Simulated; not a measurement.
**Geometry relaxation of Hf$_{7}$AlO$_{16}$ (part 1 of 4)**

Hf$_{7}$AlO$_{16}$ (defect cell, 24 atoms in the cell), computed with DFT PBE, scalar-relativistic, plane waves, PAW, spin-polarised.

The structure derives from a Materials Project entry. It belongs to a series of runs on one base structure; here: Al_Hf, charge +0, atoms relaxed at the host's cell. Figures and captions count atoms from 1; the log counts them from 0 in places.

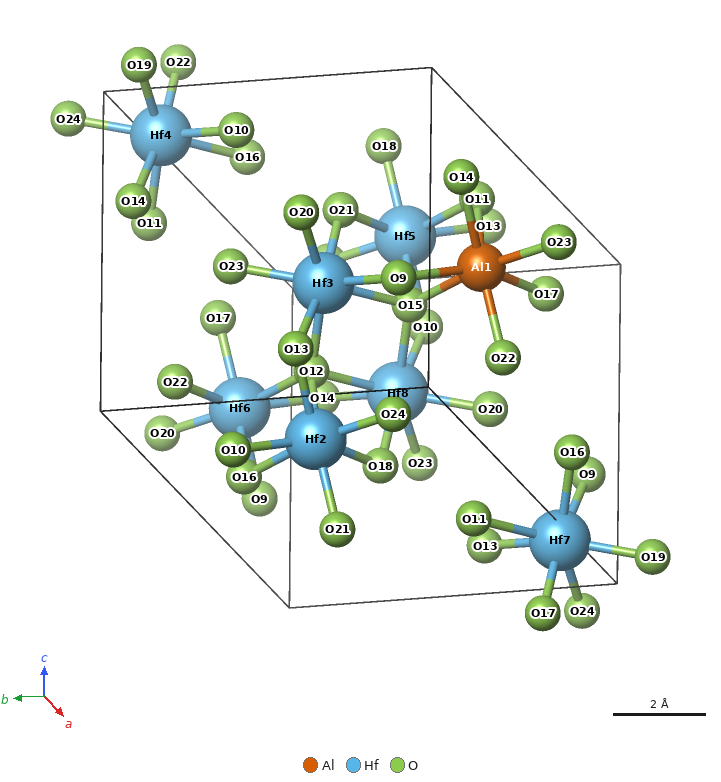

*The structure as given in the input (ball-and-stick view of the cell of the calculation, seen at an oblique angle; bonded neighbours outside the cell are drawn too; atoms are numbered from 1 in the order of the input).*

Input file
```yaml
crystal:
  lattice:
    - [-4.2677985758, 0.0, -5.2715319766]
    - [5.1609175149, 5.2121208417, -0.0053570778]
    - [5.1609175149, -5.2121208417, -0.0053570778]
  atoms:
    - { symbol: Al, position: [0.2916267719, 0.0122114415, 0.5551501525], spin: 0.125 }
    - { symbol: Hf, position: [0.2916267719, 0.5122114415, 0.0551501525] }
    - { symbol: Hf, position: [0.2083732281, 0.4448498475, 0.4877885585] }
    - { symbol: Hf, position: [0.2083732281, 0.9448498475, 0.9877885585] }
    - { symbol: Hf, position: [0.7083732281, 0.4877885585, 0.9448498475] }
    - { symbol: Hf, position: [0.7083732281, 0.9877885585, 0.4448498475] }
    - { symbol: Hf, position: [0.7916267719, 0.0551501525, 0.0122114415] }
    - { symbol: Hf, position: [0.7916267719, 0.5551501525, 0.5122114415] }
    - { symbol: O, position: [0.0233519049, 0.1076610032, 0.3648745607], spin: 0.125 }
    - { symbol: O, position: [0.0233519049, 0.6076610032, 0.8648745607] }
    - { symbol: O, position: [0.4766480951, 0.1351254393, 0.8923389968], spin: 0.125 }
    - { symbol: O, position: [0.4766480951, 0.6351254393, 0.3923389968] }
    - { symbol: O, position: [0.9766480951, 0.3923389968, 0.1351254393] }
    - { symbol: O, position: [0.9766480951, 0.8923389968, 0.6351254393], spin: 0.125 }
    - { symbol: O, position: [0.5233519049, 0.3648745607, 0.6076610032], spin: 0.125 }
    - { symbol: O, position: [0.5233519049, 0.8648745607, 0.1076610032] }
    - { symbol: O, position: [0.6515814962, 0.0236745408, 0.6950267453], spin: 0.125 }
    - { symbol: O, position: [0.6515814962, 0.5236745408, 0.1950267453] }
    - { symbol: O, position: [0.8484185038, 0.8049732547, 0.9763254592] }
    - { symbol: O, position: [0.8484185038, 0.3049732547, 0.4763254592] }
    - { symbol: O, position: [0.3484185038, 0.4763254592, 0.8049732547] }
    - { symbol: O, position: [0.3484185038, 0.9763254592, 0.3049732547], spin: 0.125 }
    - { symbol: O, position: [0.1515814962, 0.6950267453, 0.5236745408], spin: 0.125 }
    - { symbol: O, position: [0.1515814962, 0.1950267453, 0.0236745408] }
  host:
    lattice:
      - [5.1609175149, 0.0, -0.0053570778]
      - [0.0, 5.2121208417, 0.0]
      - [-0.8931189391, 0.0, 5.2768890544]
    atoms:
      - { symbol: Hf, position: [0.275734822, 0.457061289, 0.7083732281] }
      - { symbol: Hf, position: [0.724265178, 0.957061289, 0.7916267719] }
      - { symbol: Hf, position: [0.724265178, 0.542938711, 0.2916267719] }
      - { symbol: Hf, position: [0.275734822, 0.042938711, 0.2083732281] }
      - { symbol: O, position: [0.4491836591, 0.7427864425, 0.9766480951] }
      - { symbol: O, position: [0.5508163409, 0.2427864425, 0.5233519049] }
      - { symbol: O, position: [0.5508163409, 0.2572135575, 0.0233519049] }
      - { symbol: O, position: [0.4491836591, 0.7572135575, 0.4766480951] }
      - { symbol: O, position: [0.0671197899, 0.3286477954, 0.3484185038] }
      - { symbol: O, position: [0.9328802101, 0.8286477954, 0.1515814962] }
      - { symbol: O, position: [0.9328802101, 0.6713522046, 0.6515814962] }
      - { symbol: O, position: [0.0671197899, 0.1713522046, 0.8484185038] }
basis:
  ecutwfc: 420
  xc_grid: 2
kpoints:
  mp_grid: { grid: [2, 2, 2], shift: [0.5, 0.5, 0.5] }
hamiltonian:
  xc: pbe
scf:
  occupations: { method: gaussian, width: 0.02 }
  lower_state_search: "off"
output:
  forces: true
  stress: false
  eigenvalues: true
  populations: true
  charged_corrections:
    defect_position: [0.29162677, 0.01221144, 0.55515015]
    epsilon: [[21.7102, 0.0, 1.5794], [0.0, 19.8706, 0.0], [1.5794, 0.0, 16.4009]]
  write_density: true
  write_potential: true
  elf: true
  volumetric_format: npy
magnetization:
  spin_polarized: true
relax:
  adjacent_minimum: "off"
  f_tol: 0.03
  max_steps: 40
```

Run as:
```bash
dft run input.yaml --threads 8 --pin off --max-ram 16384MiB --backend cpu --events-out ev --progress --plain --runs-dir out
```

The program's output
```
Engine: dft, aarch64-unknown-linux-gnu
Pseudopotentials: kind: paw
Pseudopotential: Al, paw, valence charge 3, recommended cutoff 420 eV (normal), Al.paw
Pseudopotential: Hf, paw, valence charge 26, recommended cutoff 420 eV (normal), Hf.paw
Pseudopotential: O, paw, valence charge 6, recommended cutoff 420 eV (normal), O.paw
Functional definition: PBE
  parameter kappa = 0.804
  parameter beta = 0.06672455060314922
  exchange = pbe_x(kappa = kappa, mu = beta*pi^2/3)
  correlation = pbe_c(beta = beta)
Crystal: 24 atoms, lattice volume = 283.840 Å³
Basis set: ecut = 420 eV, 5549 PW (Γ), exchange–correlation on 96×100×100 points (8 copies of the dense FFT grid, shifted against one another)
Bands: 170, of which v1, the nominal top of the filled ones, is band 141 counted from 1 (140 counted from 0)
Symmetry: 1 space group operations
Space group: P1 (ITA 1), of the structure as read, at distance tolerance 6.6e-5 Å
Magnetic group: BNS 1.1 (UNI 1), of the structure as read, at distance tolerance 6.6e-5 Å
k-points: 4 of 8 (time reversal used)
Non-local potential: Al, projectors of the file, l = 0: 2, l = 1: 2, l = 2: 1
Non-local potential: Hf, projectors of the file, l = 0: 3, l = 1: 2, l = 2: 2, l = 3: 3
Non-local potential: O, projectors of the file, l = 0: 2, l = 1: 2, l = 2: 1
PAW form: soft (Blöchl's): semilocal exchange-correlation on the pseudo side does not see the compensation charge
PAW one-centre angular grid: Al, 110 points (default); XC on 64 Gauss nodes
PAW one-centre angular grid: Hf, 590 points (default); XC on 64 Gauss nodes
PAW one-centre angular grid: O, 110 points (default); XC on 64 Gauss nodes
Initial density: superposition of atomic densities (chi_scale 0.1, normalization cell, long waves kept (reshape's long-wave potential 0.19 eV rms))
Starting moments: Σ|m| = 1 μB on 8 of 24 sites
Initial wavefunctions: pseudopotential atomic-orbital guess
Functional: x = pbe(κ = 0.804, μ = 0.2195149727645171), c = pbe(β = 0.06672455060314922)
SCF iter   1: F=—  HF=-119713.597121 eV  |F-HF|=—  |Δ(HF+E_count)|=         —  Δρ=4.83e-2 (↑4.83e-2 ↓4.83e-2)  dr2=3.54e1  dr2_m=6.29e-2  M=0.500 μB ∫|m|=0.630 μB  β_m=0.30  ethr=3.10e-3  ⟨swp⟩=5.0  Hψ=4003  notcnv=0  defer=99
preconditioner: auto → Resta (q_TF=auto, 2.724 Å⁻¹)  ε∞=4.8  [insulator: Δε(μ)=0.065 eV  Ē_g=18.494 eV  σ=0.020 eV  W_gap=0.98  n_scr=96 (ndim 8)  ℏωp=36.0 eV  f_vac=0.008  D(μ)=1.05/eV (n_scr^D=0)  ε∞_Penn≈4.8]
spin=Collinear: Resta preconditioning applied to the charge; magnetization (m = ρ↑ − ρ↓) channel mixes plain (no charge-response kernel on spin).
SCF iter   2: F=—  HF=-119707.593848 eV  |F-HF|=—  |Δ(HF+E_count)|=    6.00e0  Δρ=2.85e-2 (↑2.82e-2 ↓2.85e-2)  dr2=1.23e1  dr2_m=2.43e-2  M=0.500 μB ∫|m|=0.592 μB  β_m=0.30  ethr=3.10e-3  ⟨swp⟩=3.0  Hψ=2747  notcnv=0  defer=182
SCF iter   3: F=—  HF=-119704.636623 eV  |F-HF|=—  |Δ(HF+E_count)|=    2.96e0  Δρ=1.78e-2 (↑1.43e-2 ↓1.78e-2)  dr2=3.69e0  dr2_m=4.91e-2  M=0.500 μB ∫|m|=0.595 μB  β_m=0.30  ethr=3.10e-3  ⟨swp⟩=3.0  Hψ=1774  notcnv=0  defer=183
SCF iter   4: F=—  HF=-119703.880802 eV  |F-HF|=—  |Δ(HF+E_count)|=   7.56e-1  Δρ=1.12e-2 (↑7.49e-3 ↓1.12e-2)  dr2=1.05e0  dr2_m=2.48e-2  M=0.500 μB ∫|m|=0.574 μB  β_m=0.30  ethr=1.31e-3  ⟨swp⟩=3.0  Hψ=2502  notcnv=0  defer=187
SCF iter   5: F=—  HF=-119703.826566 eV  |F-HF|=—  |Δ(HF+E_count)|=   5.42e-2  Δρ=6.27e-3 (↑4.89e-3 ↓6.27e-3)  dr2=2.54e-1  dr2_m=8.51e-3  M=0.500 μB ∫|m|=0.562 μB  β_m=0.30  ethr=3.72e-4  ⟨swp⟩=3.8  Hψ=2383  notcnv=0  defer=187
SCF iter   6: F=—  HF=-119703.863930 eV  |F-HF|=—  |Δ(HF+E_count)|=   3.74e-2  Δρ=4.51e-3 (↑3.38e-3 ↓4.51e-3)  dr2=1.32e-1  dr2_m=7.01e-3  M=0.500 μB ∫|m|=0.565 μB  β_m=0.30  ethr=9.03e-5  ⟨swp⟩=2.0  Hψ=1336  notcnv=0  defer=187
SCF iter   7: F=—  HF=-119703.900406 eV  |F-HF|=—  |Δ(HF+E_count)|=   3.65e-2  Δρ=5.60e-3 (↑2.19e-3 ↓5.60e-3)  dr2=1.65e-1  dr2_m=1.13e-2  M=0.500 μB ∫|m|=0.568 μB  β_m=0.30  ethr=4.71e-5  ⟨swp⟩=2.4  Hψ=2350  notcnv=0  defer=187
SCF iter   8: F=—  HF=-119703.891045 eV  |F-HF|=—  |Δ(HF+E_count)|=   9.36e-3  Δρ=1.47e-3 (↑1.01e-3 ↓1.47e-3)  dr2=9.83e-3  dr2_m=1.64e-3  M=0.500 μB ∫|m|=0.560 μB  β_m=0.30  ethr=4.71e-5  ⟨swp⟩=2.0  Hψ=1618  notcnv=0  defer=187
SCF iter   9: F=—  HF=-119703.892620 eV  |F-HF|=—  |Δ(HF+E_count)|=   1.58e-3  Δρ=7.93e-4 (↑7.68e-4 ↓7.93e-4)  dr2=2.47e-3  dr2_m=7.49e-4  M=0.500 μB ∫|m|=0.559 μB  β_m=0.30  ethr=3.50e-6  ⟨swp⟩=1.9  Hψ=1426  notcnv=0  defer=187
Mixer restart at iter 9: flushing history
spin-set hold released at iteration 9 (site moments contracting): the magnetisation degrees of freedom join the quasi-Newton model from the next iteration; the mixer history was flushed
SCF iter  10: F=—  HF=-119703.894660 eV  |F-HF|=—  |Δ(HF+E_count)|=   2.04e-3  Δρ=6.05e-4 (↑5.96e-4 ↓6.05e-4)  dr2=1.32e-3  dr2_m=4.97e-4  M=0.500 μB ∫|m|=0.560 μB  β_m=0.65  ethr=8.80e-7  ⟨swp⟩=2.1  Hψ=2282  notcnv=0  defer=187
SCF iter  11: F=—  HF=-119703.898425 eV  |F-HF|=—  |Δ(HF+E_count)|=   3.76e-3  Δρ=1.30e-3 (↑4.89e-4 ↓1.30e-3)  dr2=8.60e-3  dr2_m=7.27e-4  M=0.500 μB ∫|m|=0.559 μB  β_m=0.27  ethr=4.69e-7  ⟨swp⟩=2.0  Hψ=2301  notcnv=0  defer=187  recentre
SCF iter  12: F=—  HF=-119703.897220 eV  |F-HF|=—  |Δ(HF+E_count)|=   1.20e-3  Δρ=3.55e-4 (↑3.53e-4 ↓3.55e-4)  dr2=5.35e-4  dr2_m=1.86e-4  M=0.500 μB ∫|m|=0.559 μB  β_m=0.50  ethr=4.69e-7  ⟨swp⟩=2.0  Hψ=2399  notcnv=0  defer=187
SCF iter  13: F=—  HF=-119703.898366 eV  |F-HF|=—  |Δ(HF+E_count)|=   1.15e-3  Δρ=4.24e-4 (↑1.42e-4 ↓4.24e-4)  dr2=7.23e-4  dr2_m=9.94e-5  M=0.500 μB ∫|m|=0.560 μB  β_m=0.43  ethr=1.90e-7  ⟨swp⟩=2.0  Hψ=2299  notcnv=0  defer=187
SCF iter  14: F=—  HF=-119703.898352 eV  |F-HF|=—  |Δ(HF+E_count)|=   1.44e-5  Δρ=1.74e-4 (↑6.76e-5 ↓1.74e-4)  dr2=7.44e-5  dr2_m=3.08e-5  M=0.500 μB ∫|m|=0.560 μB  β_m=0.59  ethr=1.90e-7  ⟨swp⟩=2.0  Hψ=1659  notcnv=0  defer=187
SCF iter  15: F=—  HF=-119703.898382 eV  |F-HF|=—  |Δ(HF+E_count)|=   2.96e-5  Δρ=8.05e-5 (↑7.83e-5 ↓8.05e-5)  dr2=4.31e-5  dr2_m=6.58e-6  M=0.500 μB ∫|m|=0.560 μB  β_m=0.70  ethr=2.65e-8  ⟨swp⟩=2.0  Hψ=2349  notcnv=0  defer=187
SCF iter  16: F=—  HF=-119703.898400 eV  |F-HF|=—  |Δ(HF+E_count)|=   1.81e-5  Δρ=1.45e-4 (↑3.93e-5 ↓1.45e-4)  dr2=7.36e-5  dr2_m=1.26e-5  M=0.500 μB ∫|m|=0.560 μB  β_m=0.59  ethr=1.53e-8  ⟨swp⟩=2.0  Hψ=2069  notcnv=0  defer=187
iter 17 did not close the SCF: its close was put off for a magnetic moment that had not settled (scf_convergence_deferred on its scf_iter line)
SCF iter  17: F=-119703.898388 eV  HF=-119703.898398 eV  |F-HF|=9.42e-6  |Δ(HF+E_count)|=   1.82e-6  Δρ=6.54e-5 (↑1.19e-5 ↓6.54e-5)  dr2=1.24e-5  dr2_m=3.13e-6  M=0.500 μB ∫|m|=0.560 μB  β_m=0.72  ethr=8.01e-9  ⟨swp⟩=14.1  Hψ=11747  notcnv=0
iter 18 did not close the SCF: its close was put off for a magnetic moment that had not settled (scf_convergence_deferred on its scf_iter line)
SCF iter  18: F=-119703.898394 eV  HF=-119703.898398 eV  |F-HF|=4.21e-6  |Δ(HF+E_count)|=   3.66e-7  Δρ=4.41e-5 (↑7.07e-6 ↓4.41e-5)  dr2=5.62e-6  dr2_m=1.45e-6  M=0.500 μB ∫|m|=0.560 μB  β_m=0.86  ethr=4.42e-9  ⟨swp⟩=7.8  Hψ=9800  notcnv=0
iter 19 did not close the SCF: its close was put off for a magnetic moment that had not settled (scf_convergence_deferred on its scf_iter line)
SCF iter  19: F=-119703.898394 eV  HF=-119703.898399 eV  |F-HF|=4.49e-6  |Δ(HF+E_count)|=   5.89e-7  Δρ=3.55e-5 (↑1.38e-5 ↓3.55e-5)  dr2=5.38e-6  dr2_m=7.25e-7  M=0.500 μB ∫|m|=0.560 μB  β_m=0.75  ethr=2.00e-9  ⟨swp⟩=7.2  Hψ=9599  notcnv=0
iter 20 did not close the SCF: its close was put off for a magnetic moment that had not settled (scf_convergence_deferred on its scf_iter line)
SCF iter  20: F=-119703.898396 eV  HF=-119703.898399 eV  |F-HF|=3.06e-6  |Δ(HF+E_count)|=   1.39e-7  Δρ=3.19e-5 (↑6.53e-6 ↓3.19e-5)  dr2=3.71e-6  dr2_m=6.36e-7  M=0.500 μB ∫|m|=0.560 μB  β_m=0.71  ethr=1.92e-9  ⟨swp⟩=6.2  Hψ=8992  notcnv=0
iter 21 did not close the SCF: its close was put off for a magnetic moment that had not settled (scf_convergence_deferred on its scf_iter line)
SCF iter  21: F=-119703.898398 eV  HF=-119703.898399 eV  |F-HF|=5.76e-7  |Δ(HF+E_count)|=  2.04e-10  Δρ=1.41e-5 (↑4.61e-6 ↓1.41e-5)  dr2=7.49e-7  dr2_m=1.22e-7  M=0.500 μB ∫|m|=0.560 μB  β_m=0.67  ethr=1.32e-9  ⟨swp⟩=6.9  Hψ=9070  notcnv=0
iter 22 did not close the SCF: its close was put off for a magnetic moment that had not settled (scf_convergence_deferred on its scf_iter line)
SCF iter  22: F=-119703.898398 eV  HF=-119703.898399 eV  |F-HF|=2.10e-7  |Δ(HF+E_count)|=   2.02e-8  Δρ=9.71e-6 (↑2.38e-6 ↓9.71e-6)  dr2=2.87e-7  dr2_m=7.08e-8  M=0.500 μB ∫|m|=0.560 μB  β_m=0.80  ethr=2.66e-10  ⟨swp⟩=6.2  Hψ=8461  notcnv=0
SCF iter  23: F=-119703.898398 eV  HF=-119703.898399 eV  |F-HF|=5.66e-7  |Δ(HF+E_count)|=   7.73e-8  Δρ=1.08e-5 (↑4.22e-6 ↓1.08e-5)  dr2=6.39e-7  dr2_m=4.24e-8  M=0.500 μB ∫|m|=0.560 μB  ethr=1.02e-10  ⟨swp⟩=6.4  Hψ=8726  notcnv=0
SCF 1 converged in 23 iterations: F = -119703.898398 eV  dr2 = 6.39e-7
  greatest PAW one-centre occupation: 0.999 electrons in one spin orbital (limit 2), on the Hf atom at site 4 (counted from 0), in its partial waves of l = 0
relax step   1: F+E_penalty+E_count = -119703.89839812 eV  Δ(F+E_penalty+E_count) = +0.000e0 eV  max|allowed force component| = 1.093e0 eV/Å  Δτ_max = 0.0000 Å  (23 SCF iters, dr2 threshold 2.25e-5 eV, accepted)
Initial density: handed on by an earlier stage of this run
Starting moments: Σ|m| = 1 μB on 8 of 24 sites; this step starts from the density that it was given
Initial wavefunctions: those handed on with the density
iter 1 solved again at ethr=6.49e-5 eV; its pass at ethr=3.10e-3 eV (dr2=1.82e-1 eV) is discarded
```

The PBE relaxation behind this (24 atoms in its input) took 3.6 min on 8 threads of Arm Neoverse V2, with a peak memory of 2 GiB. The machine was shared, so the time is rough. The program was a development build.
